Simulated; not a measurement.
# CaH2S2 (model structure): what the settings do to the optical spectrum, part 2 of 2

Aim: to see which settings the spectrum of CaH2S2 (model structure) depends on, and what each costs. The cell was made here by substitution or stacking, whether or not such a phase is known.

DFT, PBE, plane-wave PAW, default files, scalar-relativistic, independent-particle optical response without local fields.

So far. Step 5 (Scissors of 0.5 eV): The static polarisability goes from 1.32 to 1.23 Å, the least direct gap goes from 3.92 to 4.42 eV, the onset goes from 3.92 to 4.42 eV and the strongest peak goes from 6.57 to 7.07 eV, at about the same cost. Step 7 (Biaxial strain, x +2.0 %, y +2.0 %): The static polarisability goes from 1.32 to 1.29 Å, the least direct gap goes from 3.92 to 3.88 eV, the onset goes from 3.92 to 3.88 eV and the strongest peak goes from 6.57 to 6.34 eV, at about the same cost.

**8. Line width, 0.3 eV**

Only the lines' width or shape changes, not the transitions.

The input, input.yaml:

```yaml
crystal:
  lattice:
    - [4.4985620586, 0.0, 0.0]
    - [2.2492810293, 3.8958690233, 0.0]
    - [0.0, 0.0, 30.665821231]
  atoms:
    - { symbol: Ca, position: [0.6666666667, 0.6666666667, 0.3324054788] }
    - { symbol: S, position: [0.0, 0.0, 0.2876540119] }
    - { symbol: S, position: [0.3333333333, 0.3333333333, 0.3719294604] }
    - { symbol: H, position: [0.0, 0.0, 0.2436322351] }
    - { symbol: H, position: [0.3333333333, 0.3333333333, 0.3273858609] }
  periodic: [true, true, false]
kpoints:
  mp_grid: { grid: [7, 7, 1] }
scf:
  occupations: { method: fixed }
hamiltonian:
  xc: pbe
  pseudopotentials: { kind: paw }
output:
  optics:
    e_range: [0, 20]
    de: 0.05
    sigma: 0.3
    nscf_kmesh: { grid: [9, 9, 1] }
    bands: { spectra_wanted_up_to: 20 }
```

Run with:

```
$ dft run input.yaml --threads 4 --pin off --max-ram 8192MiB --backend cpu --events-out ev --progress --plain --runs-dir out
```

Numbers of over 12 decimals in the logs are rounded to 6 here.

The program printed:

```text
[...]
Crystal: 5 atoms, lattice volume = 555.019 Å³
Basis set: ecut = 420 eV, 10839 PW (Γ)
Bands: 17, of which v1, the nominal top of the filled ones, is band 12 counted from 1 (11 counted from 0)
[...]
k-points: 8 of 49 (time reversal used)
[...]
SCF 1 converged in 10 iterations: F = -3656.953607 eV  dr2 = 4.29e-12
[...]
SCF converged after 10 iterations
Free energy (F): -3656.953607 eV
[...]
Fermi energy:    -5.703179 eV
[...]
(head of the table of spectra)
# eps_inf(xx yy zz) = 1.522333 1.522333 1.469019
# eps_inf_bands = all
# eps_inf_summed_bands(xx yy zz) = 1.520468 1.520468 1.467552
# eps_inf_completed(xx yy zz) = 1.522333 1.522333 1.469019
# k_sum = mesh_cells
# eps2_relative_error = 0.0075
# eps_inf_relative_error = 0.0048
# f_sum_n_eff(xx yy zz) = 18.761116 18.761116 19.180789 of n_electrons = 24.000000
# f_sum_n_eff_momentum_only(xx yy zz) = 21.744895 21.744895 22.277709
# n_bands = 164
# n_bands_set_by = photon_energy
# valid_up_to_ev = 27.856045
# evaluated_top_ev = 70.700000
# all_electron_strengths = true
# band_completion = completed
# lanczos_steps = 3
# wanted_up_to_ev = 20.000000
# change_inside_cells = 0.0000 (estimated)
```

It took 91 s on 4 threads of AMD EPYC 7R43, shared host; peak memory 2.1 GiB; 5.7 min of CPU time.

Numbers from this step:

```
static polarisability along x                         : 1.316 Å
onset (0.5 % absorbance, or the direct gap if higher) : 3.920 eV
strongest absorbance peak                             : 6.674 eV
peak absorbance                                       : 11.83 %
least direct gap on the mesh                          : 3.920 eV
bands summed                                          : 164
spectra valid up to                                   : 27.86 eV
program's estimate of the k-sum error in Im epsilon   : 0.75 %
electrons in the f-sum                                : 18.76
```

The absorbance of the free sheet has structure finer than the step of the table below, so its rows give means over 1 eV, whole bins alone (the curve runs from 0 to 20 eV). Peaks (eV: height): base run 4.3: 3.30, 5.1: 13.5, 5.8: 7.34, 6.5: 13.9, 7.5: 8.67, 8.8: 8.38, 13.1: 9.28; line width, 0.3 eV 5.2: 9.24, 6.7: 11.8, 8.9: 7.37, 13.0: 7.45.

The runs together. The absorbance of the free sheet by photon energy; means over each step:

| photon energy (eV) | base run (%) | line width, 0.3 eV (%) |
| --- | --- | --- |
| 2 | 0 | 0 |
| 3 | 0 | 0.00347 |
| 4 | 1.59 | 1.52 |
| 5 | 6.56 | 6.56 |
| 6 | 6.59 | 7.08 |
| 7 | 10.4 | 10.1 |
| 8 | 5.56 | 5.80 |
| 9 | 7.27 | 7.11 |
| 10 | 6.05 | 6.07 |
| 11 | 5.08 | 5.15 |
| 12 | 5.56 | 5.56 |
| 13 | 6.72 | 6.64 |
| 14 | 4.68 | 4.64 |
| 15 | 3.24 | 3.27 |
| 16 | 2.33 | 2.39 |
| 17 | 2.17 | 2.13 |
| 18 | 1.51 | 1.53 |
| 19 | 1.04 | 1.05 |

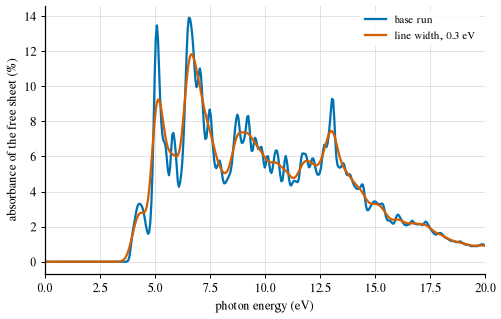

Absorbance of the free sheet, plotted against photon energy.

The static polarisability stays at 1.32 Å, the least direct gap stays at 3.92 eV, the onset stays at 3.92 eV and the strongest peak goes from 6.57 to 6.67 eV, at about the same cost.

**9. Cost and result**

Missteps, static runs and runs along another axis are left out of this table.

Times are for 4 threads of AMD EPYC 7R43, shared host. The series side by side:

| no. | run | static polarisability along x (Å) | onset (0.5 % absorbance, or the direct gap if higher) (eV) | strongest absorbance peak (eV) | time | memory (GiB) |
| --- | --- | --- | --- | --- | --- | --- |
| 1 | spectrum | 1.315 | 3.920 | 6.573 | 94 s | 2.1 |
| 2 | coarser mesh, 6×6×1 | 1.315 | 3.920 | 6.573 | 69 s | 2.0 |
| 3 | scissors of 0.5 eV | 1.227 | 4.420 | 7.072 | 95 s | 2.0 |
| 4 | biaxial strain, x +2.0 %, y +2.0 % | 1.288 | 3.883 | 6.335 | 99 s | 2.2 |
| 5 | line width, 0.3 eV | 1.316 | 3.920 | 6.674 | 91 s | 2.1 |

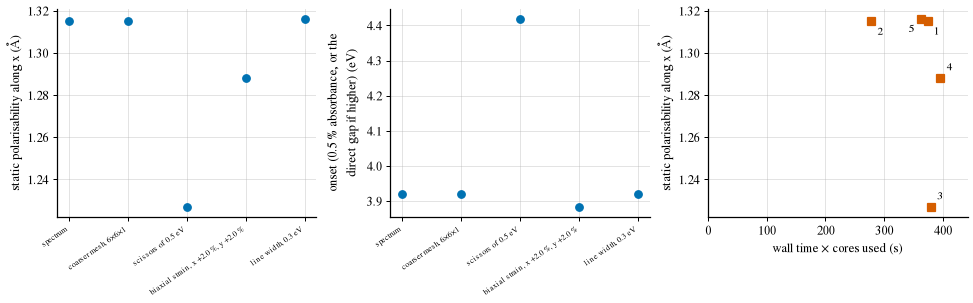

The series as plots; the last panel sets the first result against cost, with the runs numbered as in the table.

**10. What came out**

| Quantity | Value |
| --- | --- |
| static polarisability along x | 1.32 Å |
| onset (0.5 % absorbance, or the direct gap if higher) | 3.92 eV |
| strongest absorbance peak | 6.57 eV |
| peak absorbance | 14.0 % |

In words: The static polarisability, missteps apart, moves most in “scissors of 0.5 eV” (-7 %) and “biaxial strain, x +2.0 %, y +2.0 %” (-2 %). It changes by under 1 % in “line width, 0.3 eV” and “coarser mesh, 6×6×1”. Lines 0.1 eV wide carry a tail of absorption under the direct gap, past the threshold already at 3.88 eV. Across the runs of step 9 the static polarisability along x runs from 1.23 Å (scissors of 0.5 eV) to 1.32 Å (line width, 0.3 eV). Excitons and phonon-assisted transitions are missing, and so are local fields; PBE gaps are as a rule too small, which pulls the onset down and the polarisability up. In the base run ε includes the program's bounded estimate of what the bands above those summed add. In the base run the cell is 31.7 Å high, and the in-plane polarisability is (ε − 1) times that height over 4π; a run in another cell uses its own height.

[Logs are printed without paths, hosts, clocks, repeated set-up lines and the standing remarks that a program may print on its own settings, such as how far it seeks lower states.]

[Hosts, paths, dates, database ids (printed as entryN), source tags and the programs' standing remarks are cut or masked in the printed files.]
